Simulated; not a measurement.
## Be3N2 (P6_3/mmc): V_N-V_Be, q = +2

How does the lattice of Be3N2 (P6_3/mmc) respond to V_N-V_Be at charge +2, and which states lie at the filling edge? The model is a cell of 120 host atoms with 1 N and 1 Be taken out.

Program: an electronic-structure code. Level of theory: plane-wave PAW DFT, PBEsol and r2SCAN; relaxation and single points of a defect supercell at fixed charge in a uniform background. Results are calculated unless marked as measured.

**1. The starting structure**

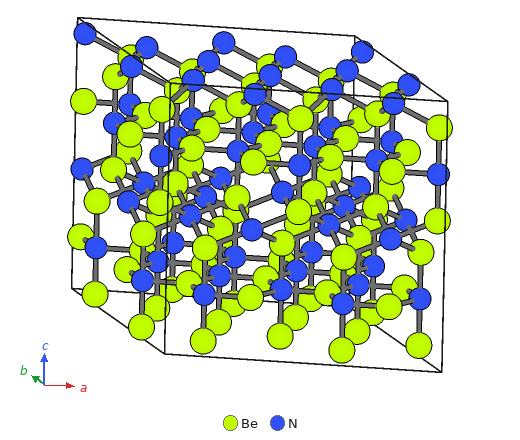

The cell as given, slightly off an axis (beryllium green, nitrogen blue). Some periodic images of atoms are drawn too.

The cell holds 118 atoms: 71 Be and 47 N. Cell: a = 9.829 Å, b = 9.829 Å, c = 9.710 Å, α = 90.0°, β = 90.0°, γ = 120.0°. It derives from Be3N2 (space group P6_3/mmc). Nearest the centre at fractional (0.500, 0.583, 0.539): Be100 at 1.82 Å, Be42 at 1.82 Å, Be94 at 2.20 Å, N54 at 2.20 Å, N111 at 2.20 Å, Be6 at 2.20 Å, Be105 at 2.21 Å, N116 at 2.21 Å. The cell carries charge +2.

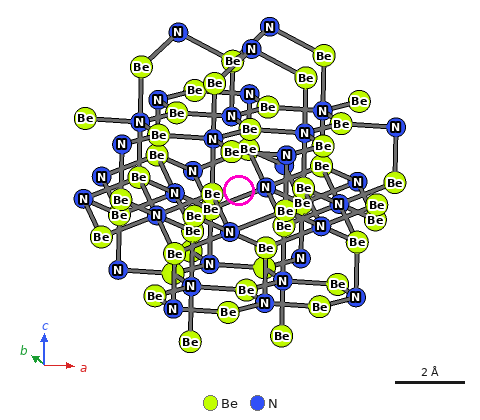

The atoms within 5 Å of the centre. A ring marks the centre wherever it is empty.

The host's dielectric constants go in as inputs: (4.54, 4.54, 5.47) for the electrons alone, (11.71, 11.71, 32.82) with the ions, from a response run on this crystal (DFPT, PBEsol) at that run's own cell.

The cell's shortest repeat is 9.7 Å.

Spin is on, and the cell's moment is fixed at 1 μB.

**2. Geometry, PBEsol**

Random displacements of about 0.05 Å break the site symmetry at the start, so that the relaxation can reach a distorted minimum if there is one. Forces are taken at one point at (¼, ¼, ¼). The cell holds 2 electrons fewer than the neutral one, with a uniform background that keeps it neutral on the whole. The electron count is odd, so at least one spin is unpaired; this run locks the moment at 1 μB.

qp2_M1.relax/input.yaml

```yaml
crystal:
  lattice:
    - [8.51188336, 4.91433815, 0.0]
    - [-8.51188336, 4.91433815, 0.0]
    - [0.0, 0.0, 9.71005664]
  atoms:
    - { symbol: Be, position: [0.0, 0.33333333, 0.07824696] }
    - { symbol: Be, position: [0.16666667, 0.16666667, 0.07824696] }
    - { symbol: Be, position: [0.33333333, 0.0, 0.07824696] }
    - { symbol: Be, position: [0.0, 0.16666667, 0.57824696] }
    - { symbol: Be, position: [0.16666667, 0.0, 0.57824696] }
    - { symbol: Be, position: [0.33333333, 0.33333333, 0.57824696] }
    - { symbol: Be, position: [0.0, 0.16666667, 0.92175304] }
    - { symbol: Be, position: [0.16666667, 0.0, 0.92175304] }
    - { symbol: Be, position: [0.33333333, 0.33333333, 0.92175304] }
    - { symbol: Be, position: [0.0, 0.33333333, 0.42175304] }
    - { symbol: Be, position: [0.16666667, 0.16666667, 0.42175304] }
    - { symbol: Be, position: [0.33333333, 0.0, 0.42175304] }
    - { symbol: Be, position: [0.0, 0.0, 0.25] }
    - { symbol: Be, position: [0.16666667, 0.33333333, 0.25] }
    - { symbol: Be, position: [0.33333333, 0.16666667, 0.25] }
    - { symbol: Be, position: [0.0, 0.0, 0.75] }
    - { symbol: Be, position: [0.16666667, 0.33333333, 0.75] }
    - { symbol: Be, position: [0.33333333, 0.16666667, 0.75] }
    - { symbol: "N", position: [0.0, 0.0, 0.0] }
    - { symbol: "N", position: [0.16666667, 0.33333333, 0.0] }
    - { symbol: "N", position: [0.33333333, 0.16666667, 0.0] }
    - { symbol: "N", position: [0.0, 0.0, 0.5] }
    - { symbol: "N", position: [0.16666667, 0.33333333, 0.5] }
    - { symbol: "N", position: [0.33333333, 0.16666667, 0.5] }
    - { symbol: "N", position: [0.0, 0.33333333, 0.25] }
    - { symbol: "N", position: [0.16666667, 0.16666667, 0.25] }
    - { symbol: "N", position: [0.33333333, 0.0, 0.25] }
    - { symbol: "N", position: [0.0, 0.16666667, 0.75] }
    - { symbol: "N", position: [0.16666667, 0.0, 0.75] }
    - { symbol: "N", position: [0.33333333, 0.33333333, 0.75] }
    - { symbol: Be, position: [0.0, 0.83333333, 0.07824696] }
    - { symbol: Be, position: [0.16666667, 0.66666667, 0.07824696] }
    - { symbol: Be, position: [0.33333333, 0.5, 0.07824696] }
    - { symbol: Be, position: [0.0, 0.66666667, 0.57824696] }
    - { symbol: Be, position: [0.16666667, 0.5, 0.57824696] }
    - { symbol: Be, position: [0.33333333, 0.83333333, 0.57824696] }
    - { symbol: Be, position: [0.0, 0.66666667, 0.92175304] }
    - { symbol: Be, position: [0.16666667, 0.5, 0.92175304] }
    - { symbol: Be, position: [0.33333333, 0.83333333, 0.92175304] }
    - { symbol: Be, position: [0.0, 0.83333333, 0.42175304] }
    - { symbol: Be, position: [0.16666667, 0.66666667, 0.42175304] }
    - { symbol: Be, position: [0.33333333, 0.5, 0.42175304] }
    - { symbol: Be, position: [0.0, 0.5, 0.25] }
    - { symbol: Be, position: [0.16666667, 0.83333333, 0.25] }
    - { symbol: Be, position: [0.33333333, 0.66666667, 0.25] }
    - { symbol: Be, position: [0.0, 0.5, 0.75] }
    - { symbol: Be, position: [0.16666667, 0.83333333, 0.75] }
    - { symbol: Be, position: [0.33333333, 0.66666667, 0.75] }
    - { symbol: "N", position: [0.0, 0.5, 0.0] }
    - { symbol: "N", position: [0.16666667, 0.83333333, 0.0] }
    - { symbol: "N", position: [0.33333333, 0.66666667, 0.0] }
    - { symbol: "N", position: [0.0, 0.5, 0.5] }
    - { symbol: "N", position: [0.16666667, 0.83333333, 0.5] }
    - { symbol: "N", position: [0.33333333, 0.66666667, 0.5] }
    - { symbol: "N", position: [0.0, 0.83333333, 0.25] }
    - { symbol: "N", position: [0.16666667, 0.66666667, 0.25] }
    - { symbol: "N", position: [0.33333333, 0.5, 0.25] }
    - { symbol: "N", position: [0.0, 0.66666667, 0.75] }
    - { symbol: "N", position: [0.16666667, 0.5, 0.75] }
    - { symbol: "N", position: [0.33333333, 0.83333333, 0.75] }
    - { symbol: Be, position: [0.5, 0.33333333, 0.07824696] }
    - { symbol: Be, position: [0.66666667, 0.16666667, 0.07824696] }
    - { symbol: Be, position: [0.83333333, 0.0, 0.07824696] }
    - { symbol: Be, position: [0.5, 0.16666667, 0.57824696] }
    - { symbol: Be, position: [0.66666667, 0.0, 0.57824696] }
    - { symbol: Be, position: [0.83333333, 0.33333333, 0.57824696] }
    - { symbol: Be, position: [0.5, 0.16666667, 0.92175304] }
    - { symbol: Be, position: [0.66666667, 0.0, 0.92175304] }
    - { symbol: Be, position: [0.83333333, 0.33333333, 0.92175304] }
    - { symbol: Be, position: [0.5, 0.33333333, 0.42175304] }
    - { symbol: Be, position: [0.66666667, 0.16666667, 0.42175304] }
    - { symbol: Be, position: [0.83333333, 0.0, 0.42175304] }
    - { symbol: Be, position: [0.5, 0.0, 0.25] }
    - { symbol: Be, position: [0.66666667, 0.33333333, 0.25] }
    - { symbol: Be, position: [0.83333333, 0.16666667, 0.25] }
    - { symbol: Be, position: [0.5, 0.0, 0.75] }
    - { symbol: Be, position: [0.66666667, 0.33333333, 0.75] }
    - { symbol: Be, position: [0.83333333, 0.16666667, 0.75] }
    - { symbol: "N", position: [0.5, 0.0, 0.0] }
    - { symbol: "N", position: [0.66666667, 0.33333333, 0.0] }
    - { symbol: "N", position: [0.83333333, 0.16666667, 0.0] }
    - { symbol: "N", position: [0.5, 0.0, 0.5] }
    - { symbol: "N", position: [0.66666667, 0.33333333, 0.5] }
    - { symbol: "N", position: [0.83333333, 0.16666667, 0.5] }
    - { symbol: "N", position: [0.5, 0.33333333, 0.25] }
    - { symbol: "N", position: [0.66666667, 0.16666667, 0.25] }
    - { symbol: "N", position: [0.83333333, 0.0, 0.25] }
    - { symbol: "N", position: [0.5, 0.16666667, 0.75] }
    - { symbol: "N", position: [0.66666667, 0.0, 0.75] }
    - { symbol: "N", position: [0.83333333, 0.33333333, 0.75] }
    - { symbol: Be, position: [0.5, 0.83333333, 0.07824696] }
    - { symbol: Be, position: [0.66666667, 0.66666667, 0.07824696] }
    - { symbol: Be, position: [0.83333333, 0.5, 0.07824696] }
    - { symbol: Be, position: [0.66666667, 0.5, 0.57824696] }
    - { symbol: Be, position: [0.83333333, 0.83333333, 0.57824696] }
    - { symbol: Be, position: [0.5, 0.66666667, 0.92175304] }
    - { symbol: Be, position: [0.66666667, 0.5, 0.92175304] }
    - { symbol: Be, position: [0.83333333, 0.83333333, 0.92175304] }
    - { symbol: Be, position: [0.5, 0.83333333, 0.42175304] }
    - { symbol: Be, position: [0.66666667, 0.66666667, 0.42175304] }
    - { symbol: Be, position: [0.83333333, 0.5, 0.42175304] }
    - { symbol: Be, position: [0.5, 0.5, 0.25] }
    - { symbol: Be, position: [0.66666667, 0.83333333, 0.25] }
    - { symbol: Be, position: [0.83333333, 0.66666667, 0.25] }
    - { symbol: Be, position: [0.5, 0.5, 0.75] }
    - { symbol: Be, position: [0.66666667, 0.83333333, 0.75] }
    - { symbol: Be, position: [0.83333333, 0.66666667, 0.75] }
    - { symbol: "N", position: [0.5, 0.5, 0.0] }
    - { symbol: "N", position: [0.66666667, 0.83333333, 0.0] }
    - { symbol: "N", position: [0.83333333, 0.66666667, 0.0] }
    - { symbol: "N", position: [0.66666667, 0.83333333, 0.5] }
    - { symbol: "N", position: [0.83333333, 0.66666667, 0.5] }
    - { symbol: "N", position: [0.5, 0.83333333, 0.25] }
    - { symbol: "N", position: [0.66666667, 0.66666667, 0.25] }
    - { symbol: "N", position: [0.83333333, 0.5, 0.25] }
    - { symbol: "N", position: [0.5, 0.66666667, 0.75] }
    - { symbol: "N", position: [0.66666667, 0.5, 0.75] }
    - { symbol: "N", position: [0.83333333, 0.83333333, 0.75] }
  host:
    repeats: [2, 2, 1]
    atoms:
      - { symbol: Be, position: [0.0, 0.66666667, 0.07824696] }
      - { symbol: Be, position: [0.33333333, 0.33333333, 0.07824696] }
      # ... 28 more atoms of the perfect host
total_charge: 2
basis:
  ecutwfc: 420
  xc_grid: 2
hamiltonian:
  xc: pbesol
kpoints:
  mp_grid: { grid: [1, 1, 1], shift: [0.25, 0.25, 0.25] }
magnetization:
  spin_polarized: true
  initial_magnetization: 1
  spin_locking: { lock_magnetization: hard }
scf:
  occupations: { method: fixed }
  max_iter: 80
output:
  forces: true
  charged_corrections:
    epsilon: [4.54, 4.54, 5.47]
    static_epsilon: [11.71, 11.71, 32.82]
    defect_position: [0.5, 0.583333, 0.539123]
relax:
  f_tol: 0.02
  max_steps: 80
  random_displacement: { amplitude: 0.05, seed: 5620 }
checkpoint:
  write: "../qp2_M1.relax.run"
  compress: false
  write_wavefunctions: true
  write_every: 100000
```

Command:

```
$ dft run input.yaml --threads 4 --pin off --max-ram 7536MiB --backend cpu --events-out ev --progress --plain --runs-dir out
```

Numbers of over 12 decimals in the logs are rounded to 6 here.

The program printed:

```text
[... repeated set-up lines and file paths are left out, and long positions are rounded to six places ...]
Engine: dft, aarch64-unknown-linux-gnu
Pseudopotentials: kind: paw
Pseudopotential: Be, paw, valence charge 2, recommended cutoff 420 eV (normal), Be.paw
Pseudopotential: N, paw, valence charge 5, recommended cutoff 420 eV (normal), N.paw
Functional definition: PBEsol
  exchange = pbesol_x
  correlation = pbesol_c
Crystal: 118 atoms, lattice volume = 812.349 Å³
Basis set: ecut = 420 eV, 15933 PW (Γ), exchange–correlation on 144×144×144 points (8 copies of the dense FFT grid, shifted against one another)
Bands: 306, of which v1, the nominal top of the filled ones, is band 188 counted from 1 (187 counted from 0)
Symmetry: 1 space group operations
k-points: 1
Non-local potential: Be, projectors of the file, l = 0: 2, l = 1: 2, l = 2: 1
Non-local potential: N, projectors of the file, l = 0: 2, l = 1: 2, l = 2: 1
PAW form: soft (Blöchl's): semilocal exchange-correlation on the pseudo side does not see the compensation charge
PAW frozen core: Be, regenerated for the run's functional, and the local potential with it (the file was generated under x = pbe(κ = 0.804, μ = 0.219515), c = pbe(β = 0.066725))
PAW frozen core: N, regenerated for the run's functional, and the local potential with it (the file was generated under x = pbe(κ = 0.804, μ = 0.219515), c = pbe(β = 0.066725))
PAW one-centre angular grid: Be, 110 points (default); XC on 64 Gauss nodes
PAW one-centre angular grid: N, 110 points (default); XC on 64 Gauss nodes
Initial density: superposition of atomic densities (chi_scale 0.1, normalization cell, long waves kept (reshape's long-wave potential 0.16 eV rms))
Starting moments: Σ|m| = 1 μB on 118 of 118 sites
Initial wavefunctions: pseudopotential atomic-orbital guess
Functional: x = pbesol(κ = 0.804, μ = 0.123457), c = pbesol(β = 0.046)
SCF iter   1: F=—  HF=-24388.857501 eV  |F-HF|=—  |Δ(HF+E_count)|=         —  Δρ=6.29e-2 (↑6.26e-2 ↓6.29e-2)  dr2=1.57e2  dr2_m=2.53e-1  M=1.000 μB ∫|m|=1.002 μB  β_m=0.30  ethr=3.10e-3  ⟨swp⟩=6.0  Hψ=2258  notcnv=0  defer=230
preconditioner: auto → Resta (q_TF=auto, 2.398 Å⁻¹)  ε∞=3.4  [insulator: Δε(μ)=0.130 eV  Ē_g=16.241 eV  n_scr=198 (ndim 8)  ℏωp=25.2 eV  f_vac=0.000  ε∞_Penn≈3.4]
spin=Collinear: Resta preconditioning applied to the charge; magnetization (m = ρ↑ − ρ↓) channel mixes plain (no charge-response kernel on spin).
SCF iter   2: F=—  HF=-24353.355075 eV  |F-HF|=—  |Δ(HF+E_count)|=    3.55e1  Δρ=3.26e-2 (↑3.16e-2 ↓3.26e-2)  dr2=4.05e1  dr2_m=1.78e-1  M=1.000 μB ∫|m|=1.017 μB  β_m=0.43  ethr=3.10e-3  ⟨swp⟩=3.0  Hψ=1011  notcnv=0  defer=233
SCF iter   3: F=—  HF=-24344.969985 eV  |F-HF|=—  |Δ(HF+E_count)|=    8.39e0  Δρ=2.11e-2 (↑1.94e-2 ↓2.11e-2)  dr2=1.79e1  dr2_m=9.17e-2  M=1.000 μB ∫|m|=1.075 μB  β_m=0.42  ethr=3.10e-3  ⟨swp⟩=3.0  Hψ=768  notcnv=0  defer=233
SCF iter   4: F=—  HF=-24343.370684 eV  |F-HF|=—  |Δ(HF+E_count)|=    1.60e0  Δρ=1.14e-2 (↑1.13e-2 ↓1.14e-2)  dr2=4.64e0  dr2_m=2.11e-2  M=1.000 μB ∫|m|=1.051 μB  β_m=0.56  ethr=3.10e-3  ⟨swp⟩=2.0  Hψ=634  notcnv=0  defer=233
SCF iter   5: F=—  HF=-24343.671403 eV  |F-HF|=—  |Δ(HF+E_count)|=   3.01e-1  Δρ=1.02e-2 (↑7.34e-3 ↓1.02e-2)  dr2=6.06e0  dr2_m=6.66e-2  M=1.000 μB ∫|m|=1.084 μB  β_m=0.45  ethr=1.24e-3  ⟨swp⟩=3.5  Hψ=680  notcnv=0  defer=233
SCF iter   6: F=—  HF=-24342.999986 eV  |F-HF|=—  |Δ(HF+E_count)|=   6.71e-1  Δρ=5.98e-3 (↑4.40e-3 ↓5.98e-3)  dr2=2.44e0  dr2_m=2.34e-2  M=1.000 μB ∫|m|=1.103 μB  β_m=0.60  ethr=1.24e-3  ⟨swp⟩=2.0  Hψ=632  notcnv=0  defer=233
SCF iter   7: F=—  HF=-24342.879360 eV  |F-HF|=—  |Δ(HF+E_count)|=   1.21e-1  Δρ=5.50e-3 (↑3.95e-3 ↓5.50e-3)  dr2=1.77e0  dr2_m=2.31e-2  M=1.000 μB ∫|m|=1.137 μB  β_m=0.42  ethr=6.50e-4  ⟨swp⟩=2.5  Hψ=403  notcnv=0  defer=233
[...]
Magnetization: 1.0000 μB (188.0000 up, 187.0000 down)
Absolute magnetization: 1.1094 μB (∫|ρ↑−ρ↓|, with the PAW one-centre terms)
Spin contamination: 0.0007 ħ² per cell (⟨S²⟩ above its minimum at these occupations)
Per-site moments (μB) at R_I (Å): [(-1.7188083087126333e-5, 0.688482), (-1.9173703178512005e-5, 0.684461), (-5.276658071583772e-5, 0.687373), [... 115 left out ...]
Free energy (F): -24348.402671 eV
Harris-Foulkes:  -24348.402671 eV  (|F-HF|=1.90e-9)
Internal energy: -24348.402671 eV  (E = F + TS)
E sigma→0 (E₀):  -24348.402671 eV
Fermi energy:    7.479412 (↑ 7.479412, ↓ 7.313639) eV
--- Per-component energies (eV) ---
  E_band       = 575.524998
  E_kinetic    = 7775.270619
  E_local      = -10105.893187  (includes V_loc(G=0)·N_el)
  E_nonlocal   = 2469.174738
  E_hartree    = 3280.248721
  E_xc         = -4232.206909
  E_vxc        = -5105.030493  (∫ρ·V_xc dr)
  E_paw        = -9838.882694  (= ΣΔE_a)
  E_vpaw       = -1018.498295  (= ΣTr[D̂ρ^β])
  E_aug_tail   = 0.004517  (compensation charges beyond the density's cutoff)
  E_ewald      = -13698.115843
  E_core_change = 1.997369  (= ΣΔE_core)
  E_smearing   = -0.000000  (= −TS)
  E_closure    = 0.000000  (closes the sum)
  E_deformation_potential = 36.763553  (in the stress; not in F)
  Σ components = -24348.402671   (vs F -24348.402671, Δ=0.00e0)
--- Forces (eV/Å), atoms counted from 1 ---
  atom   1  Be     0.00008964     0.00041980    -0.00014334
  atom   2  Be    -0.00045520     0.00017286    -0.00065156
  [... 3 atoms left out ...]
  atom   6  Be     0.00107382     0.00028431     0.00077393
  [... 35 atoms left out ...]
  atom  42  Be    -0.00077934     0.00059140     0.00006732
  [... 11 atoms left out ...]
  atom  54  N      0.00057290     0.00061482     0.00141319
  [... 15 atoms left out ...]
  atom  70  Be     0.00051031     0.00081302    -0.00009784
  [... 23 atoms left out ...]
  atom  94  Be    -0.00008631    -0.00000232     0.00145450
  [... 4 atoms left out ...]
  atom  99  Be    -0.00006529    -0.00001323    -0.00015492
  atom 100  Be    -0.00001645    -0.00054596     0.00097517
  [... 4 atoms left out ...]
  atom 105  Be     0.00117367     0.00041359     0.00060695
  [... 5 atoms left out ...]
  atom 111  N     -0.00157648    -0.00076158    -0.00029445
  [... 4 atoms left out ...]
  atom 116  N     -0.00425625    -0.00129747     0.00219316
  [... 2 atoms left out ...]
  max |Σ_I F_I| component: 2.45e-5 eV/Å
--- Charged-cell corrections in eV (Makov–Payne, q = +2.000 e, ε = [11.710, 11.710, 32.820]) ---
  F (periodic)     = -24348.402671  (uncorrected; the corrections below are reported, never added to it)
  E_corr1          = +0.497151  (monopole, q²α_M/2ε̄L, of the cell on which ε is isotropic)
  F Makov-Payne    = -24347.905520  (F + E_corr1; no measured alignment; for a localised charge, not one spread in a band: unchecked)
  no potential alignment in this run, which stands beside a crystal: run the host's input off dft write-host-input, and read the two finished runs by dft place-levels (neither reads a slab, a wire or a sheet, whose cell leaves a vacuum)
--- Band table (eV) ---
  k-point 0 ↑: bands = ["-8.4142", "-8.1783", "-8.1208", "-8.0207", [... 298 left out ...] "19.2353", "19.2538", "19.3181", "19.3509"]
  k-point 0 ↓: bands = ["-8.4008", "-8.1655", "-8.1078", "-8.0074", [... 298 left out ...] "19.2429", "19.2617", "19.3243", "19.3590"]
--- Relaxed structure (11 steps of the walk, 10 accepted, 0 SCFs on fresh bases) ---
  F+E_penalty+E_count = -24348.40267102 eV   max|allowed force component| = 5.051e-3 eV/Å
  atoms:
    - { symbol: Be, position: [0.003389, 0.336302, 0.076011] }
    - { symbol: Be, position: [0.163510, 0.165735, 0.074806] }
    [... 3 atoms left out ...]
    - { symbol: Be, position: [0.296105, 0.300052, 0.589312] }
    [... 35 atoms left out ...]
    - { symbol: Be, position: [0.302079, 0.509839, 0.416588] }
    [... 11 atoms left out ...]
    - { symbol: N, position: [0.321154, 0.663701, 0.504688] }
    [... 15 atoms left out ...]
    - { symbol: Be, position: [0.500007, 0.297294, 0.411462] }
    [... 23 atoms left out ...]
    - { symbol: Be, position: [0.703077, 0.503983, 0.589270] }
    [... 4 atoms left out ...]
    - { symbol: Be, position: [0.499986, 0.809866, 0.429343] }
    - { symbol: Be, position: [0.697448, 0.707835, 0.416404] }
    [... 4 atoms left out ...]
    - { symbol: Be, position: [0.496262, 0.502827, 0.751447] }
    [... 5 atoms left out ...]
    - { symbol: N, position: [0.678870, 0.842790, 0.504405] }
    [... 4 atoms left out ...]
    - { symbol: N, position: [0.501822, 0.666479, 0.761174] }
    [... 2 atoms left out ...]
[key lines of the parts left out:]
SCF converged after 6 iterations
```

The job ended after 5.9 min (4 threads of Arm Neoverse V1, shared host; peak memory 2.9 GiB).

[end of part 1 of 2]

[Logs are printed without paths, hosts, clocks, repeated set-up lines and the standing remarks that a program may print on its own settings, such as how far it seeks lower states.]

[Hosts, paths, dates, database ids (printed as entryN), source tags and the programs' standing remarks are cut or masked in the printed files.]

[A defect's name tells the site on which it was built; relaxed atoms can leave that site.]

[For some hosts the program warned that the k-mesh of the response run may be too coarse for force constants and the static dielectric constant; such warnings are not shown here.]
